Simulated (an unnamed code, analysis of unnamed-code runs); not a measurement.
**Na2MoO4 (Fd-3m):Na_i (−1), core-level shifts**

Aim: core-level binding energies of the atoms next to Na_i in Na2MoO4 (Fd-3m), against far atoms. Model: a cell of 56 host atoms with 1 Na put in, relaxed beforehand.

Program: the unnamed code. Level of theory: plane-wave PAW DFT, PBEsol; single point of a charged defect supercell with a full core hole on one atom; PAW set soft_1. Results are calculated unless marked as measured.

## 1. Starting point

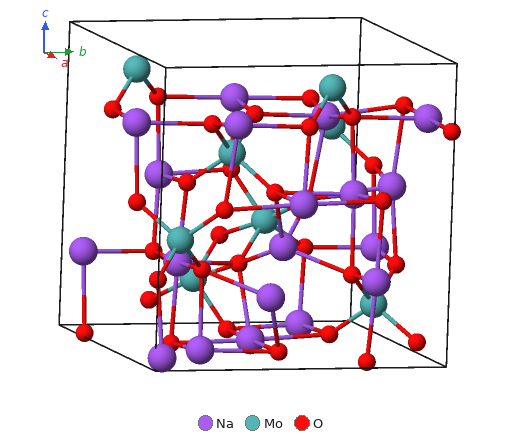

The starting structure, seen slightly off an axis (sodium purple, molybdenum teal, oxygen red). Some periodic images of atoms are drawn too.

The cell holds 57 atoms: 17 Na, 8 Mo and 32 O. Cell: a = 9.086 Å, b = 9.086 Å, c = 9.086 Å, α = 90.0°, β = 90.0°, γ = 90.0°. It derives from Na2MoO4 (space group Fd-3m). Nearest the centre at fractional (0.397, 0.625, 0.353): Na57 at 1.77 Å, O26 at 1.88 Å, O36 at 2.00 Å, Mo20 at 2.06 Å, O49 at 2.25 Å, O30 at 2.40 Å, O54 at 2.44 Å, Mo22 at 2.50 Å. The cell carries charge −1.

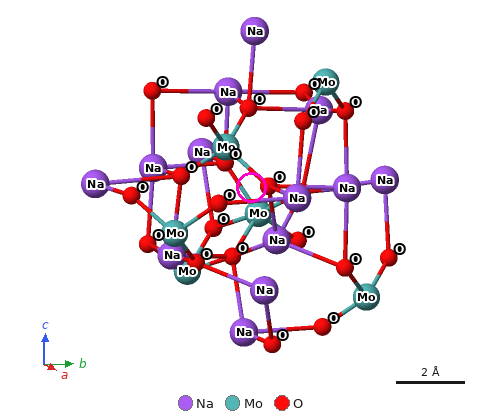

The atoms within 5 Å of the centre. A ring marks the centre wherever it is empty.

The cell's shortest repeat is 9.1 Å.

## 2. A core hole on one atom

The cell is charged (−1), so each hole is a run of its own, at one more unit of charge.

Contents of core.qm1.O_a/input.yaml:

```yaml
crystal:
  lattice:
    - [9.08595436, 0.0, 0.0]
    - [0.0, 9.08595436, 0.0]
    - [0.0, 0.0, 9.08595436]
  atoms:
    - { symbol: Na, position: [0.12135715898, 0.1242566994, 0.12965213181] }
    - { symbol: Na, position: [0.12124353939, 0.6241982006, 0.62973867421] }
    - { symbol: Na, position: [0.62126724688, 0.12418810017, 0.62971638546] }
    - { symbol: Na, position: [0.75239312225, 0.56207006312, 0.06673188871] }
    - { symbol: Na, position: [0.12137226459, 0.37433323702, 0.37965776331] }
    - { symbol: Na, position: [0.12135194856, 0.87420460949, 0.87969622085] }
    - { symbol: Na, position: [0.61856209286, 0.37039931033, 0.87603397469] }
    - { symbol: Na, position: [0.62398034687, 0.87813108727, 0.38330477636] }
    - { symbol: Na, position: [0.37612577854, 0.36375271771, 0.12846561878] }
    - { symbol: Na, position: [0.35927593342, 0.86090165351, 0.60167137259] }
    - { symbol: Na, position: [0.88320765801, 0.38741210918, 0.65730313452] }
    - { symbol: Na, position: [0.86658804335, 0.88478564759, 0.1309078503] }
    - { symbol: Na, position: [0.35930046251, 0.09641955819, 0.36655417723] }
    - { symbol: Na, position: [0.37613459553, 0.62296214235, 0.86937067022] }
    - { symbol: Na, position: [0.88334386273, 0.1522253103, 0.89282266666] }
    - { symbol: Na, position: [0.86655598333, 0.6256227254, 0.38998659723] }
    - { symbol: Mo, position: [-0.00787182738, 0.00577863839, 0.51115590864] }
    - { symbol: Mo, position: [0.07092148695, 0.52204200443, 0.02750330378] }
    - { symbol: Mo, position: [0.50259271873, -0.00022081566, 0.00109778002] }
    - { symbol: Mo, position: [0.50248816436, 0.49545888895, 0.50556656293] }
    - { symbol: Mo, position: [0.25042264001, 0.24268006231, 0.74820814296] }
    - { symbol: Mo, position: [0.17181761257, 0.72650763301, 0.23190073008] }
    - { symbol: Mo, position: [0.74015156736, 0.24880268267, 0.25829076607] }
    - { symbol: Mo, position: [0.74008735043, 0.75292127367, 0.75378079446] }
    - { symbol: O, position: [0.36527913991, 0.35432084315, 0.85990588441] }
    - { symbol: O, position: [0.33545173121, 0.8209820557, 0.32636116326] }
    - { symbol: O, position: [0.85044867371, 0.36020945828, 0.37259946833] }
    - { symbol: O, position: [0.85026026038, 0.86704333222, 0.86551418201] }
    - { symbol: O, position: [0.38885920298, 0.11035078954, 0.11273478279] }
    - { symbol: O, position: [0.3886472746, 0.60704581868, 0.61606488338] }
    - { symbol: O_a, position: [0.88219534137, 0.12050601114, 0.62595378101] }
    - { symbol: O, position: [0.95437260427, 0.64571716519, 0.15109861307] }
    - { symbol: O, position: [0.10535953809, 0.11542338504, 0.39722062163] }
    - { symbol: O, position: [0.1310063395, 0.62319601692, 0.86718451875] }
    - { symbol: O, position: [0.61705535239, 0.11491384264, 0.89155961215] }
    - { symbol: O, position: [0.61322894804, 0.61099084342, 0.39093873717] }
    - { symbol: O, position: [0.1309620009, 0.36169653077, 0.12865153956] }
    - { symbol: O, position: [0.10533976433, 0.89178083268, 0.62075698792] }
    - { symbol: O, position: [0.61695654218, 0.38580200595, 0.62059950921] }
    - { symbol: O, position: [0.61326832614, 0.88481778803, 0.11644219242] }
    - { symbol: O, position: [0.13721105805, 0.13304188419, 0.86217274739] }
    - { symbol: O, position: [0.11177337017, 0.62535670516, 0.39223872958] }
    - { symbol: O, position: [0.62568857319, 0.13370360971, 0.36784159588] }
    - { symbol: O, position: [0.62938084854, 0.6373648799, 0.86843469068] }
    - { symbol: O, position: [0.13720446767, 0.35666016005, 0.63859433898] }
    - { symbol: O, position: [0.11177580909, 0.8868113285, 0.13069531264] }
    - { symbol: O, position: [0.62949175928, 0.36376961361, 0.14293760112] }
    - { symbol: O, position: [0.62562542775, 0.86258693073, 0.63874611097] }
    - { symbol: O, position: [0.39229903688, 0.38133421171, 0.39384328046] }
    - { symbol: O, position: [0.39231199222, 0.88834744263, 0.88680276767] }
    - { symbol: O, position: [0.90730470034, 0.42762355604, 0.93301127188] }
    - { symbol: O, position: [0.87725515371, 0.89416298466, 0.39944296245] }
    - { symbol: O, position: [0.36034684112, 0.127935515, 0.63342618978] }
    - { symbol: O, position: [0.28838613343, 0.60283104586, 0.10833399359] }
    - { symbol: O, position: [0.85383535568, 0.13819194441, 0.14664432875] }
    - { symbol: O, position: [0.85392425755, 0.64132339149, 0.64328114861] }
    - { symbol: Na, position: [0.49035967957, 0.68650244727, 0.19258135362] }
basis:
  ecutwfc: 420
  xc_grid: 2
hamiltonian:
  xc: pbesol
  pseudopotentials:
    kind: paw
    core_hole: { O_a: "1s" }
    paw: { folder: soft_1 }
    xc_functional: pbe
kpoints:
  mp_grid: { grid: [1, 1, 1] }
magnetization:
  spin_polarized: true
  initial_magnetization: 0
  spin_locking: { lock_magnetization: hard }
scf:
  occupations: { method: fermi_dirac, width: 0.01 }
  max_iter: 60
output: {}
```

On the command line:

```console
> dft run input.yaml --threads 4 --pin off --max-ram 7536MiB --backend cpu --events-out ev --progress --plain --runs-dir out
```

Numbers of over 12 decimals in the logs are rounded to 6 here.

Output:

```text
[... repeated set-up lines and file paths are left out, and long positions are rounded to six places ...]
Engine: dft, aarch64-unknown-linux-gnu
Pseudopotentials: kind: paw
Pseudopotential: Na, paw, valence charge 9, recommended cutoff 420 eV (normal), soft_1/Na.paw
Pseudopotential: Mo, paw, valence charge 14, recommended cutoff 420 eV (normal), soft_1/Mo.paw
Pseudopotential: O, paw, valence charge 6, recommended cutoff 420 eV (normal), soft_1/O.paw
Pseudopotential: O_a, paw, valence charge 7, recommended cutoff 420 eV (normal), soft_1/O.paw, 1s core hole on 1 atom (core spin parallel to the valence's): core energy change +676.483914 eV an atom, in the total energy; [...]
Several datasets of one element share the cell: O, O_a
Functional definition: PBEsol
  exchange = pbesol_x
  correlation = pbesol_c
Crystal: 57 atoms, lattice volume = 750.087 Å³
Basis set: ecut = 420 eV, 14771 PW (Γ), exchange–correlation on 128×128×128 points (8 copies of the dense FFT grid, shifted against one another)
Bands: 286, of which v1, the nominal top of the filled ones, is band 229 counted from 1 (228 counted from 0)
Symmetry: 1 space group operations
Space group: P1 (ITA 1), of the structure as read, at distance tolerance 9.1e-5 Å
k-points: 1
Non-local potential: Na, projectors of the file, l = 0: 3, l = 1: 2, l = 2: 1
Non-local potential: Mo, projectors of the file, l = 0: 3, l = 1: 2, l = 2: 2, l = 3: 1
Non-local potential: O, projectors of the file, l = 0: 2, l = 1: 2, l = 2: 1
Non-local potential: O_a, projectors of the file, l = 0: 2, l = 1: 2, l = 2: 1
PAW form: soft (Blöchl's): semilocal exchange-correlation on the pseudo side does not see the compensation charge
PAW frozen core: Na, regenerated for the run's functional, and the local potential with it (the file was generated under x = pbe(κ = 0.804, μ = 0.219515), c = pbe(β = 0.066725))
PAW frozen core: Mo, regenerated for the run's functional, and the local potential with it (the file was generated under x = pbe(κ = 0.804, μ = 0.219515), c = pbe(β = 0.066725))
PAW frozen core: O, regenerated for the run's functional, and the local potential with it (the file was generated under x = pbe(κ = 0.804, μ = 0.219515), c = pbe(β = 0.066725))
PAW frozen core: O_a, regenerated for the run's functional, and the local potential with it (the file was generated under x = pbe(κ = 0.804, μ = 0.219515), c = pbe(β = 0.066725))
PAW one-centre angular grid: Na, 110 points (default); XC on 64 Gauss nodes
PAW one-centre angular grid: Mo, 590 points (default); XC on 64 Gauss nodes
PAW one-centre angular grid: O, 110 points (default); XC on 64 Gauss nodes
PAW one-centre angular grid: O_a, 110 points (default); XC on its mesh's 2293 points in the sphere
Initial density: superposition of atomic densities (chi_scale 0.1, normalization cell, long waves kept (reshape's long-wave potential 0.36 eV rms))
Initial wavefunctions: pseudopotential atomic-orbital guess
Functional: x = pbesol(κ = 0.804, μ = 0.123457), c = pbesol(β = 0.046)
SCF iter   1: F=—  HF=-81773.162822 eV  |F-HF|=—  |Δ(HF+E_count)|=         —  Δρ=5.96e-2 (↑5.96e-2 ↓5.96e-2)  dr2=1.99e2  dr2_m=7.57e-8  M=0.000 μB ∫|m|=0.000 μB  β_m=0.30  ethr=3.10e-3  ⟨swp⟩=6.0  Hψ=1842  notcnv=0  defer=78
preconditioner: auto → Resta (q_TF=auto, 2.513 Å⁻¹)  ε∞=4.0  [insulator: Δε(μ)=0.685 eV  Ē_g=12.677 eV  σ=0.010 eV  W_gap=1.00  n_scr=202 (ndim 8)  ℏωp=21.8 eV  f_vac=0.000  D(μ)=0.00/eV (n_scr^D=0)  ε∞_Penn≈4.0]
spin=Collinear: Resta preconditioning applied to the charge; magnetization (m = ρ↑ − ρ↓) channel mixes plain (no charge-response kernel on spin).
SCF iter   2: F=—  HF=-81735.871151 eV  |F-HF|=—  |Δ(HF+E_count)|=    3.73e1  Δρ=3.14e-2 (↑3.10e-2 ↓3.14e-2)  dr2=4.63e1  dr2_m=7.33e-2  M=0.000 μB ∫|m|=0.279 μB  β_m=0.40  ethr=3.10e-3  ⟨swp⟩=3.0  Hψ=1084  notcnv=0  defer=102
SCF iter   3: F=—  HF=-81723.727365 eV  |F-HF|=—  |Δ(HF+E_count)|=    1.21e1  Δρ=1.35e-2 (↑1.35e-2 ↓1.33e-2)  dr2=7.34e0  dr2_m=1.85e-2  M=0.000 μB ∫|m|=0.288 μB  β_m=0.55  ethr=3.10e-3  ⟨swp⟩=5.0  Hψ=1048  notcnv=0  defer=104
SCF iter   4: F=—  HF=-81721.836364 eV  |F-HF|=—  |Δ(HF+E_count)|=    1.89e0  Δρ=1.56e-2 (↑1.56e-2 ↓1.53e-2)  dr2=1.60e1  dr2_m=1.98e-3  M=0.000 μB ∫|m|=0.307 μB  β_m=0.77  ethr=1.60e-3  ⟨swp⟩=4.0  Hψ=866  notcnv=0  defer=104
SCF iter   5: F=—  HF=-81723.166033 eV  |F-HF|=—  |Δ(HF+E_count)|=    1.33e0  Δρ=1.06e-2 (↑1.06e-2 ↓1.05e-2)  dr2=8.82e0  dr2_m=5.95e-4  M=0.000 μB ∫|m|=0.304 μB  β_m=0.62  ethr=1.60e-3  ⟨swp⟩=5.0  Hψ=1652  notcnv=0  defer=86
SCF iter   6: F=—  HF=-81722.308150 eV  |F-HF|=—  |Δ(HF+E_count)|=   8.58e-1  Δρ=7.92e-3 (↑7.92e-3 ↓7.90e-3)  dr2=3.77e0  dr2_m=3.53e-4  M=0.000 μB ∫|m|=0.312 μB  β_m=0.58  ethr=1.60e-3  ⟨swp⟩=3.0  Hψ=728  notcnv=0  defer=100
SCF iter   7: F=—  HF=-81721.896501 eV  |F-HF|=—  |Δ(HF+E_count)|=   4.12e-1  Δρ=5.64e-3 (↑5.64e-3 ↓5.58e-3)  dr2=2.72e0  dr2_m=8.74e-5  M=0.000 μB ∫|m|=0.313 μB  β_m=0.79  ethr=8.23e-4  ⟨swp⟩=5.0  Hψ=1232  notcnv=0  defer=98
SCF iter   8: F=—  HF=-81721.578033 eV  |F-HF|=—  |Δ(HF+E_count)|=   3.18e-1  Δρ=4.31e-3 (↑4.31e-3 ↓4.24e-3)  dr2=1.67e0  dr2_m=3.26e-5  M=0.000 μB ∫|m|=0.318 μB  β_m=0.63  ethr=5.95e-4  ⟨swp⟩=3.5  Hψ=825  notcnv=0  defer=98
SCF iter   9: F=—  HF=-81721.451211 eV  |F-HF|=—  |Δ(HF+E_count)|=   1.27e-1  Δρ=3.56e-3 (↑3.56e-3 ↓3.49e-3)  dr2=1.21e0  dr2_m=2.41e-5  M=0.000 μB ∫|m|=0.317 μB  β_m=0.62  ethr=3.64e-4  ⟨swp⟩=2.5  Hψ=579  notcnv=0  defer=99
SCF iter  10: F=—  HF=-81721.272540 eV  |F-HF|=—  |Δ(HF+E_count)|=   1.79e-1  Δρ=4.02e-3 (↑4.02e-3 ↓7.80e-4)  dr2=2.66e-1  dr2_m=3.25e-2  M=0.000 μB ∫|m|=0.788 μB  β_m=0.55  ethr=2.65e-4  ⟨swp⟩=3.0  Hψ=689  notcnv=0  defer=99
[...]
SCF iter  20: F=-81721.298086 eV  HF=-81721.301119 eV  |F-HF|=3.03e-3  |Δ(HF+E_count)|=   1.22e-4  Δρ=2.74e-4 (↑2.74e-4 ↓1.50e-4)  dr2=3.25e-3  dr2_m=6.35e-5  M=0.000 μB ∫|m|=1.083 μB  β_m=0.51  ethr=3.23e-7  ⟨swp⟩=2.0  Hψ=927  notcnv=0  defer=87
SCF iter  21: F=-81721.300987 eV  HF=-81721.300992 eV  |F-HF|=5.21e-6  |Δ(HF+E_count)|=   1.26e-4  Δρ=2.96e-5 (↑2.96e-5 ↓2.07e-5)  dr2=1.44e-5  dr2_m=9.59e-7  M=0.000 μB ∫|m|=1.044 μB  β_m=0.59  ethr=3.23e-7  ⟨swp⟩=2.0  Hψ=810  notcnv=0  defer=87
SCF iter  22: F=-81721.300987 eV  HF=-81721.300993 eV  |F-HF|=6.17e-6  |Δ(HF+E_count)|=   8.58e-7  Δρ=2.82e-5 (↑2.82e-5 ↓1.75e-5)  dr2=1.22e-5  dr2_m=1.52e-6  M=0.000 μB ∫|m|=1.043 μB  β_m=0.53  ethr=3.15e-9  ⟨swp⟩=2.0  Hψ=1030  notcnv=0  defer=87
SCF iter  23: F=-81721.300914 eV  HF=-81721.300995 eV  |F-HF|=8.14e-5  |Δ(HF+E_count)|=   2.20e-6  Δρ=5.91e-5 (↑5.91e-5 ↓6.15e-6)  dr2=8.98e-5  dr2_m=5.94e-6  M=0.000 μB ∫|m|=1.052 μB  β_m=0.53  ethr=2.67e-9  ⟨swp⟩=2.0  Hψ=945  notcnv=0  defer=87  recentre
SCF iter  24: F=-81721.299555 eV  HF=-81721.301015 eV  |F-HF|=1.46e-3  |Δ(HF+E_count)|=   1.95e-5  Δρ=2.61e-4 (↑2.61e-4 ↓1.03e-5)  dr2=1.61e-3  dr2_m=1.13e-4  M=0.000 μB ∫|m|=1.016 μB  β_m=0.53  ethr=2.67e-9  ⟨swp⟩=2.0  Hψ=920  notcnv=0  defer=87  recentre
SCF iter  25: F=-81721.300994 eV  HF=-81721.300994 eV  |F-HF|=7.41e-7  |Δ(HF+E_count)|=   2.06e-5  Δρ=6.63e-6 (↑6.63e-6 ↓2.76e-6)  dr2=9.93e-7  dr2_m=7.65e-8  M=0.000 μB ∫|m|=1.046 μB  β_m=0.53  ethr=2.67e-9  ⟨swp⟩=2.0  Hψ=895  notcnv=0  defer=87
SCF iter  26: F=-81721.300994 eV  HF=-81721.300994 eV  |F-HF|=8.83e-8  |Δ(HF+E_count)|=   3.46e-8  Δρ=2.19e-6 (↑2.01e-6 ↓2.19e-6)  dr2=1.60e-7  dr2_m=4.72e-9  M=0.000 μB ∫|m|=1.045 μB  β_m=0.50  ethr=2.17e-10  ⟨swp⟩=2.0  Hψ=814  notcnv=0  defer=87
SCF iter  27: F=-81721.300994 eV  HF=-81721.300994 eV  |F-HF|=1.47e-7  |Δ(HF+E_count)|=   1.78e-8  Δρ=2.88e-6 (↑2.88e-6 ↓7.32e-7)  dr2=1.71e-7  dr2_m=1.55e-8  M=0.000 μB ∫|m|=1.045 μB  β_m=0.45  ethr=2.18e-11  ⟨swp⟩=2.0  Hψ=1038  notcnv=0
SCF iter  28: F=-81721.300994 eV  HF=-81721.300994 eV  |F-HF|=3.56e-8  |Δ(HF+E_count)|=   1.63e-9  Δρ=1.46e-6 (↑1.46e-6 ↓3.27e-7)  dr2=4.24e-8  dr2_m=4.24e-9  M=0.000 μB ∫|m|=1.045 μB  β_m=0.53  ethr=2.18e-11  ⟨swp⟩=1.0  Hψ=1198  notcnv=0
SCF iter  29: F=-81721.300994 eV  HF=-81721.300994 eV  |F-HF|=4.99e-9  |Δ(HF+E_count)|=  5.09e-10  Δρ=4.85e-7 (↑4.85e-7 ↓1.24e-7)  dr2=5.96e-9  dr2_m=4.10e-10  M=0.000 μB ∫|m|=1.045 μB  ethr=9.25e-12  ⟨swp⟩=2.0  Hψ=899  notcnv=0
SCF 1 converged in 29 iterations: F = -81721.300994 eV  dr2 = 5.96e-9
  greatest PAW one-centre occupation: 0.999 electrons in one spin orbital (limit 2), on the Na atom at site 3 (counted from 0), in its partial waves of l = 0
at 1 of the mixer's solves, the last at iteration 13, it left a direction of its history that read negative out of its fit and stepped the other way along it
SCF converged after 29 iterations
Stability checked in part: among states of this total moment the steps that led to this state did not find it unstable. No probe was made; neither looks for a lower state of another moment (fixed_total_moment; see scf.lower_state_search)
Magnetization: 0.0000 μB (229.0000 up, 229.0000 down)
Absolute magnetization: 1.0520 μB (∫|ρ↑−ρ↓|, with the PAW one-centre terms)
Spin contamination: 0.3111 ħ² per cell (⟨S²⟩ above its minimum at these occupations)
Per-site moments (μB) at R_I (Å): [(8.643609559310923e-5, 0.890650), (8.816027715510646e-5, 0.890696), (-0.000929854, 0.978118), [... 54 left out ...]
Free energy (F): -81721.300994 eV
Harris-Foulkes:  -81721.300994 eV  (|F-HF|=4.99e-9)
Internal energy: -81721.296853 eV  (E = F + TS)
E sigma→0 (E₀):  -81721.298924 eV
Entropy (-TS):   -0.004142 eV (-0.073 meV/atom)
Fermi energy:    7.812079 (↑ 7.812079, ↓ 7.836258) eV
--- Per-component energies (eV) ---
  E_band       = -5658.641621
  E_kinetic    = 10707.197692
  E_local      = -45616.634014  (includes V_loc(G=0)·N_el)
  E_nonlocal   = 7628.776279
  E_hartree    = 15702.709230
  E_xc         = -4283.725297
  E_vxc        = -5457.030044  (∫ρ·V_xc dr)
  E_paw        = -35014.252523  (= ΣΔE_a)
  E_vpaw       = -4326.395157  (= ΣTr[D̂ρ^β])
  E_aug_tail   = 0.025830  (compensation charges beyond the density's cutoff)
  E_ewald      = -31525.576084
  E_core_change = 680.182033  (= ΣΔE_core)
  E_smearing   = -0.004142  (= −TS)
  E_closure    = 0.000000  (closes the sum)
  Σ components = -81721.300994   (vs F -81721.300994, Δ=0.00e0)
```

Run time: 31 s. Hardware: 4 threads of Arm Neoverse V1, shared host; peak memory 1.4 GiB; 2 min of CPU time.

## 3. The other atoms

The same input with the label on another atom. Differences of total energies between atoms of one element are shifts of the binding energy; the hole's own image term cancels, but its interaction with the images of the charged defect depends on where it sits, and is left in.

```
atom  shell  distance (Å)  shift from the farthest atom (eV)  time
Mo20     3d          2.06                              -0.01  34 s
Mo17     3d          5.25                              +0.00  35 s
Na57     1s          1.77                              -0.61  18 s
Na15     1s          7.44                              +0.00  16 s
 O26     1s          1.88                              -1.80  16 s
 O36     1s          2.00                              +0.18  35 s
 O49     1s          2.25                              +0.01  26 s
 O31     1s          6.77                              +0.00  31 s
```

## 4. Summary of results

```yaml
shift_of_o_1s_on_o26_1p9_a_from_the_centre: -1.80 eV
shift_of_na_1s_on_na57_1p8_a_from_the_centre: -0.61 eV
shift_of_o_1s_on_o36_2p0_a_from_the_centre: +0.18 eV
shift_of_mo_3d_on_mo20_2p1_a_from_the_centre: -0.01 eV
```

In words: The largest shift is -1.80 eV, on O26: a lower binding energy, as for an atom that has gained charge or whose hole is screened by the defect's electrons. Total-energy differences hold the final-state screening. The far atom is only some ångströms off, so it stands for the bulk roughly; holes see their images. Keep in mind: sampling at the zone centre alone can move energies of charged and open-shell states by tenths of an eV or more in cells of this size; PBEsol makes the gap too small and tends to spread out bound carriers.

[Logs are printed without paths, hosts, clocks, repeated set-up lines and the standing remarks that a program may print on its own settings, such as how far it seeks lower states.]

[Hosts, paths, dates, database ids (printed as entryN), source tags and the programs' standing remarks are cut or masked in the printed files.]

[For some hosts the program warned that the k-mesh of the response run may be too coarse for force constants and the static dielectric constant; such warnings are not shown here.]
